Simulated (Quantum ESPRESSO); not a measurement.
## Band-structure run, with input and output: TiNi (part 1 of 2)

- system: TiNi (4 atoms in the cell)
- method: Kohn-Sham DFT of a periodic cell, PBEsol, GBRV 1.5 PBEsol, spin-polarised (Quantum ESPRESSO 7.5)

The structure derives from a Materials Project entry.

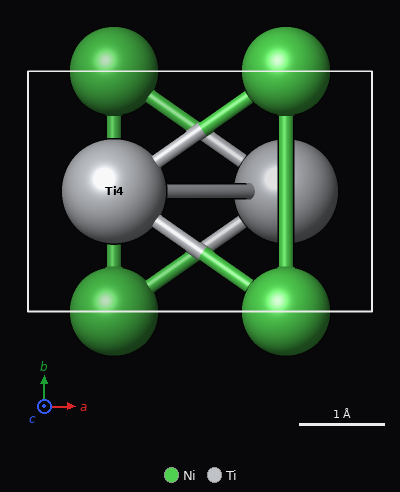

**Figure 1.** The structure (ball-and-stick view of the cell of the calculation, along the c axis; atoms are numbered from 1 in the order of the input).

### Input
```
&CONTROL
  calculation = 'scf'
  prefix = 'pwscf'
  outdir = './tmp'
  pseudo_dir = './pseudo'
  tprnfor = .true.
  tstress = .true.
  disk_io = 'low'
/
&SYSTEM
  ibrav = 0
  celldm(1) = 8
  nat = 4
  ntyp = 2
  ecutwfc = 45
  ecutrho = 360
  nbnd = 43
  occupations = 'smearing'
  smearing = 'fd'
  degauss = 0.00367493
  nspin = 2
  starting_magnetization(1) = 0.0556
  starting_magnetization(2) = 0.0833
/
&ELECTRONS
  conv_thr = 8d-10
  electron_maxstep = 120
  mixing_beta = 0.3
/
ATOMIC_SPECIES
Ni    58.6934 ni_pbesol_v1.4.uspp.F.UPF
Ti    47.8670 ti_pbesol_v1.4.uspp.F.UPF
CELL_PARAMETERS alat
  0.9651876218903   0.0000000000000   0.0000000000000
  0.0000000000000   0.6746804711994   0.0000000000000
  0.0000000000000   0.0000000000000   1.0834644650922
ATOMIC_POSITIONS crystal
Ni     0.7500000000    0.0000000000    0.8209744100
Ni     0.2500000000    0.0000000000    0.1790255900
Ti     0.7500000000    0.5000000000    0.2744080600
Ti     0.2500000000    0.5000000000    0.7255919400
K_POINTS automatic
7 9 6 0 0 0
```

### File bands.in
```
&CONTROL
  calculation = 'bands'
  prefix = 'pwscf'
  outdir = './tmp'
  pseudo_dir = './pseudo'
  disk_io = 'low'
  verbosity = 'high'
/
&SYSTEM
  ibrav = 0
  celldm(1) = 8
  nat = 4
  ntyp = 2
  ecutwfc = 45
  ecutrho = 360
  nbnd = 43
  occupations = 'smearing'
  smearing = 'fd'
  degauss = 0.00367493
  nspin = 2
  starting_magnetization(1) = 0.0556
  starting_magnetization(2) = 0.0833
/
&ELECTRONS
  conv_thr = 1d-08
  electron_maxstep = 120
  mixing_beta = 0.3
  diago_full_acc = .true.
  startingwfc = 'random'
/
ATOMIC_SPECIES
Ni    58.6934 ni_pbesol_v1.4.uspp.F.UPF
Ti    47.8670 ti_pbesol_v1.4.uspp.F.UPF
CELL_PARAMETERS alat
  0.9651876218903   0.0000000000000   0.0000000000000
  0.0000000000000   0.6746804711994   0.0000000000000
  0.0000000000000   0.0000000000000   1.0834644650922
ATOMIC_POSITIONS crystal
Ni     0.7500000000    0.0000000000    0.8209744100
Ni     0.2500000000    0.0000000000    0.1790255900
Ti     0.7500000000    0.5000000000    0.2744080600
Ti     0.2500000000    0.5000000000    0.7255919400
K_POINTS crystal
60
 0.0000000000  0.0000000000  0.0000000000 1
 0.0000000000 -0.1000000000  0.0000000000 1
 0.0000000000 -0.2000000000  0.0000000000 1
 0.0000000000 -0.3000000000  0.0000000000 1
 0.0000000000 -0.4000000000  0.0000000000 1
 0.0000000000 -0.5000000000  0.0000000000 1
-0.1250000000 -0.5000000000  0.0000000000 1
-0.2500000000 -0.5000000000  0.0000000000 1
-0.3750000000 -0.5000000000  0.0000000000 1
-0.5000000000 -0.5000000000  0.0000000000 1
-0.5000000000 -0.4166666667  0.0000000000 1
-0.5000000000 -0.3333333333  0.0000000000 1
-0.5000000000 -0.2500000000  0.0000000000 1
-0.5000000000 -0.1666666667  0.0000000000 1
-0.5000000000 -0.0833333333  0.0000000000 1
-0.5000000000  0.0000000000  0.0000000000 1
-0.3750000000  0.0000000000  0.0000000000 1
-0.2500000000  0.0000000000  0.0000000000 1
-0.1250000000  0.0000000000  0.0000000000 1
 0.0000000000  0.0000000000  0.0000000000 1
 0.0000000000  0.0000000000 -0.1666666667 1
 0.0000000000  0.0000000000 -0.3333333333 1
 0.0000000000  0.0000000000 -0.5000000000 1
 0.0000000000 -0.0833333333 -0.5000000000 1
 0.0000000000 -0.1666666667 -0.5000000000 1
 0.0000000000 -0.2500000000 -0.5000000000 1
 0.0000000000 -0.3333333333 -0.5000000000 1
 0.0000000000 -0.4166666667 -0.5000000000 1
 0.0000000000 -0.5000000000 -0.5000000000 1
-0.1250000000 -0.5000000000 -0.5000000000 1
-0.2500000000 -0.5000000000 -0.5000000000 1
-0.3750000000 -0.5000000000 -0.5000000000 1
-0.5000000000 -0.5000000000 -0.5000000000 1
-0.5000000000 -0.4285714286 -0.5000000000 1
-0.5000000000 -0.3571428571 -0.5000000000 1
-0.5000000000 -0.2857142857 -0.5000000000 1
-0.5000000000 -0.2142857143 -0.5000000000 1
-0.5000000000 -0.1428571429 -0.5000000000 1
-0.5000000000 -0.0714285714 -0.5000000000 1
-0.5000000000  0.0000000000 -0.5000000000 1
-0.4000000000  0.0000000000 -0.5000000000 1
-0.3000000000  0.0000000000 -0.5000000000 1
-0.2000000000  0.0000000000 -0.5000000000 1
-0.1000000000  0.0000000000 -0.5000000000 1
 0.0000000000  0.0000000000 -0.5000000000 1
-0.5000000000  0.0000000000  0.0000000000 1
-0.5000000000  0.0000000000 -0.1250000000 1
-0.5000000000  0.0000000000 -0.2500000000 1
-0.5000000000  0.0000000000 -0.3750000000 1
-0.5000000000  0.0000000000 -0.5000000000 1
 0.0000000000 -0.5000000000 -0.5000000000 1
 0.0000000000 -0.5000000000 -0.3750000000 1
 0.0000000000 -0.5000000000 -0.2500000000 1
 0.0000000000 -0.5000000000 -0.1250000000 1
 0.0000000000 -0.5000000000  0.0000000000 1
-0.5000000000 -0.5000000000  0.0000000000 1
-0.5000000000 -0.5000000000 -0.1250000000 1
-0.5000000000 -0.5000000000 -0.2500000000 1
-0.5000000000 -0.5000000000 -0.3750000000 1
-0.5000000000 -0.5000000000 -0.5000000000 1
```

Launched with:
```bash
OMP_NUM_THREADS=1 mpirun -n 2 pw.x -nk 2 -in pw.in > pw.out
OMP_NUM_THREADS=1 mpirun -n 2 pw.x -nk 2 -in bands.in > bands.out
```

### Output
```
This program is part of the open-source Quantum ESPRESSO suite
     for quantum simulation of materials; please cite
         "P. Giannozzi et al., J. Phys.:Condens. Matter 21 395502 (2009);
         "P. Giannozzi et al., J. Phys.:Condens. Matter 29 465901 (2017);
         "P. Giannozzi et al., J. Chem. Phys. 152 154105 (2020);
          URL
     in publications or presentations arising from this work. More details at

     Message from routine setup:
     using ibrav=0 with symmetry is DISCOURAGED, use correct ibrav instead

     K-points division:     npool     =       2
     Subspace diagonalization in iterative solution of the eigenvalue problem:
     a serial algorithm will be used

     G-vector sticks info
     --------------------
     sticks:   dense  smooth     PW     G-vecs:    dense   smooth      PW
     Sum        1203     599    191                41667    14783    2507

     Using Slab Decomposition

     bravais-lattice index     =            0
     lattice parameter (alat)  =       8.0000  a.u.
     unit-cell volume          =     361.2389 (a.u.)^3
     number of atoms/cell      =            4
     number of atomic types    =            2
     number of electrons       =        60.00
     number of Kohn-Sham states=           43
     kinetic-energy cutoff     =      45.0000  Ry
     charge density cutoff     =     360.0000  Ry
     scf convergence threshold =      8.0E-10
     mixing beta               =       0.3000
     number of iterations used =            8  plain     mixing
     Exchange-correlation= SLA  PW   PSX  PSC
                           (   1   4  10   8   0   0   0)

     celldm(1)=   8.000000  celldm(2)=   0.000000  celldm(3)=   0.000000
     celldm(4)=   0.000000  celldm(5)=   0.000000  celldm(6)=   0.000000

     crystal axes: (cart. coord. in units of alat)
               a(1) = (   0.965188   0.000000   0.000000 )
               a(2) = (   0.000000   0.674680   0.000000 )
               a(3) = (   0.000000   0.000000   1.083464 )

     reciprocal axes: (cart. coord. in units 2 pi/alat)
               b(1) = (  1.036068  0.000000  0.000000 )
               b(2) = (  0.000000  1.482183  0.000000 )
               b(3) = (  0.000000  0.000000  0.922965 )

     PseudoPot. # 1 for Ni read from file:
     ni_pbesol_v1.4.uspp.F.UPF
     Pseudo is Ultrasoft + core correction, Zval = 18.0
     Generated by new atomic code, or converted to UPF format
     Using radial grid of  865 points,  6 beta functions with:
                l(1) =   0
                l(2) =   0
                l(3) =   1
                l(4) =   1
                l(5) =   2
                l(6) =   2
     Q(r) pseudized with 10 coefficients,  rinner =    0.980   0.980   0.980
                                                       0.980   0.980

     PseudoPot. # 2 for Ti read from file:
     ti_pbesol_v1.4.uspp.F.UPF
     Pseudo is Ultrasoft + core correction, Zval = 12.0
     Generated by new atomic code, or converted to UPF format
     Using radial grid of  851 points,  6 beta functions with:
                l(1) =   0
                l(2) =   0
                l(3) =   1
                l(4) =   1
                l(5) =   2
                l(6) =   2
     Q(r) pseudized with  6 coefficients,  rinner =    1.000   1.000   1.000
                                                       1.000   1.000

     atomic species   valence    mass     pseudopotential
     Ni               18.00    58.69340     Ni( 1.00)
     Ti               12.00    47.86700     Ti( 1.00)

     Starting magnetic structure
     atomic species   magnetization
     Ni              0.056
     Ti              0.083

      8 Sym. Ops., with inversion, found ( 4 have fractional translation)

   Cartesian axes

     site n.     atom                  positions (alat units)
         1        Ni     tau(   1) = (   0.7238907   0.0000000   0.8894966  )
         2        Ni     tau(   2) = (   0.2412969   0.0000000   0.1939679  )
         3        Ti     tau(   3) = (   0.7238907   0.3373402   0.2973114  )
         4        Ti     tau(   4) = (   0.2412969   0.3373402   0.7861531  )

     number of k points=    80  Fermi-Dirac smearing, width (Ry)=  0.0037
                       cart. coord. in units 2pi/alat
        k(    1) = (   0.0000000   0.0000000   0.0000000), wk =   0.0026455
        k(    2) = (   0.0000000   0.0000000   0.1538275), wk =   0.0052910
        k(    3) = (   0.0000000   0.0000000   0.3076551), wk =   0.0052910
        k(    4) = (   0.0000000   0.0000000  -0.4614826), wk =   0.0026455
        k(    5) = (   0.0000000   0.1646870   0.0000000), wk =   0.0052910
        k(    6) = (   0.0000000   0.1646870   0.1538275), wk =   0.0105820
        k(    7) = (   0.0000000   0.1646870   0.3076551), wk =   0.0105820
        k(    8) = (   0.0000000   0.1646870  -0.4614826), wk =   0.0052910
        k(    9) = (   0.0000000   0.3293740   0.0000000), wk =   0.0052910
        k(   10) = (   0.0000000   0.3293740   0.1538275), wk =   0.0105820
        k(   11) = (   0.0000000   0.3293740   0.3076551), wk =   0.0105820
        k(   12) = (   0.0000000   0.3293740  -0.4614826), wk =   0.0052910
        k(   13) = (   0.0000000   0.4940610   0.0000000), wk =   0.0052910
        k(   14) = (   0.0000000   0.4940610   0.1538275), wk =   0.0105820
        k(   15) = (   0.0000000   0.4940610   0.3076551), wk =   0.0105820
        k(   16) = (   0.0000000   0.4940610  -0.4614826), wk =   0.0052910
        k(   17) = (   0.0000000   0.6587480   0.0000000), wk =   0.0052910
        k(   18) = (   0.0000000   0.6587480   0.1538275), wk =   0.0105820
        k(   19) = (   0.0000000   0.6587480   0.3076551), wk =   0.0105820
        k(   20) = (   0.0000000   0.6587480  -0.4614826), wk =   0.0052910
        k(   21) = (   0.1480097   0.0000000   0.0000000), wk =   0.0052910
        k(   22) = (   0.1480097   0.0000000   0.1538275), wk =   0.0105820
        k(   23) = (   0.1480097   0.0000000   0.3076551), wk =   0.0105820
        k(   24) = (   0.1480097   0.0000000  -0.4614826), wk =   0.0052910
        k(   25) = (   0.1480097   0.1646870   0.0000000), wk =   0.0105820
        k(   26) = (   0.1480097   0.1646870   0.1538275), wk =   0.0211640
        k(   27) = (   0.1480097   0.1646870   0.3076551), wk =   0.0211640
        k(   28) = (   0.1480097   0.1646870  -0.4614826), wk =   0.0105820
        k(   29) = (   0.1480097   0.3293740   0.0000000), wk =   0.0105820
        k(   30) = (   0.1480097   0.3293740   0.1538275), wk =   0.0211640
        k(   31) = (   0.1480097   0.3293740   0.3076551), wk =   0.0211640
        k(   32) = (   0.1480097   0.3293740  -0.4614826), wk =   0.0105820
        k(   33) = (   0.1480097   0.4940610   0.0000000), wk =   0.0105820
        k(   34) = (   0.1480097   0.4940610   0.1538275), wk =   0.0211640
        k(   35) = (   0.1480097   0.4940610   0.3076551), wk =   0.0211640
        k(   36) = (   0.1480097   0.4940610  -0.4614826), wk =   0.0105820
        k(   37) = (   0.1480097   0.6587480   0.0000000), wk =   0.0105820
        k(   38) = (   0.1480097   0.6587480   0.1538275), wk =   0.0211640
        k(   39) = (   0.1480097   0.6587480   0.3076551), wk =   0.0211640
        k(   40) = (   0.1480097   0.6587480  -0.4614826), wk =   0.0105820
        k(   41) = (   0.2960194   0.0000000   0.0000000), wk =   0.0052910
        k(   42) = (   0.2960194   0.0000000   0.1538275), wk =   0.0105820
        k(   43) = (   0.2960194   0.0000000   0.3076551), wk =   0.0105820
        k(   44) = (   0.2960194   0.0000000  -0.4614826), wk =   0.0052910
        k(   45) = (   0.2960194   0.1646870   0.0000000), wk =   0.0105820
        k(   46) = (   0.2960194   0.1646870   0.1538275), wk =   0.0211640
        k(   47) = (   0.2960194   0.1646870   0.3076551), wk =   0.0211640
        k(   48) = (   0.2960194   0.1646870  -0.4614826), wk =   0.0105820
        k(   49) = (   0.2960194   0.3293740   0.0000000), wk =   0.0105820
        k(   50) = (   0.2960194   0.3293740   0.1538275), wk =   0.0211640
        k(   51) = (   0.2960194   0.3293740   0.3076551), wk =   0.0211640
        k(   52) = (   0.2960194   0.3293740  -0.4614826), wk =   0.0105820
        k(   53) = (   0.2960194   0.4940610   0.0000000), wk =   0.0105820
        k(   54) = (   0.2960194   0.4940610   0.1538275), wk =   0.0211640
        k(   55) = (   0.2960194   0.4940610   0.3076551), wk =   0.0211640
        k(   56) = (   0.2960194   0.4940610  -0.4614826), wk =   0.0105820
        k(   57) = (   0.2960194   0.6587480   0.0000000), wk =   0.0105820
        k(   58) = (   0.2960194   0.6587480   0.1538275), wk =   0.0211640
        k(   59) = (   0.2960194   0.6587480   0.3076551), wk =   0.0211640
        k(   60) = (   0.2960194   0.6587480  -0.4614826), wk =   0.0105820
        k(   61) = (   0.4440291   0.0000000   0.0000000), wk =   0.0052910
        k(   62) = (   0.4440291   0.0000000   0.1538275), wk =   0.0105820
        k(   63) = (   0.4440291   0.0000000   0.3076551), wk =   0.0105820
        k(   64) = (   0.4440291   0.0000000  -0.4614826), wk =   0.0052910
        k(   65) = (   0.4440291   0.1646870   0.0000000), wk =   0.0105820
        k(   66) = (   0.4440291   0.1646870   0.1538275), wk =   0.0211640
        k(   67) = (   0.4440291   0.1646870   0.3076551), wk =   0.0211640
        k(   68) = (   0.4440291   0.1646870  -0.4614826), wk =   0.0105820
        k(   69) = (   0.4440291   0.3293740   0.0000000), wk =   0.0105820
        k(   70) = (   0.4440291   0.3293740   0.1538275), wk =   0.0211640
        k(   71) = (   0.4440291   0.3293740   0.3076551), wk =   0.0211640
        k(   72) = (   0.4440291   0.3293740  -0.4614826), wk =   0.0105820
        k(   73) = (   0.4440291   0.4940610   0.0000000), wk =   0.0105820
        k(   74) = (   0.4440291   0.4940610   0.1538275), wk =   0.0211640
        k(   75) = (   0.4440291   0.4940610   0.3076551), wk =   0.0211640
        k(   76) = (   0.4440291   0.4940610  -0.4614826), wk =   0.0105820
        k(   77) = (   0.4440291   0.6587480   0.0000000), wk =   0.0105820
        k(   78) = (   0.4440291   0.6587480   0.1538275), wk =   0.0211640
        k(   79) = (   0.4440291   0.6587480   0.3076551), wk =   0.0211640
        k(   80) = (   0.4440291   0.6587480  -0.4614826), wk =   0.0105820

     Dense  grid:    41667 G-vectors     FFT dimensions: (  48,  36,  54)

     Smooth grid:    14783 G-vectors     FFT dimensions: (  36,  24,  40)

     Check: negative core charge=   -0.000015
     Generating pointlists ...
     new r_m :   0.2458 (alat units)  1.9666 (a.u.) for type    1
     new r_m :   0.2458 (alat units)  1.9666 (a.u.) for type    2
```

Run time: the PBEsol band structure behind this (4 atoms in its input) took 2.3 min of wall time on 2 MPI ranks of Intel Xeon 6975P-C (Granite Rapids). The host was shared with other jobs.
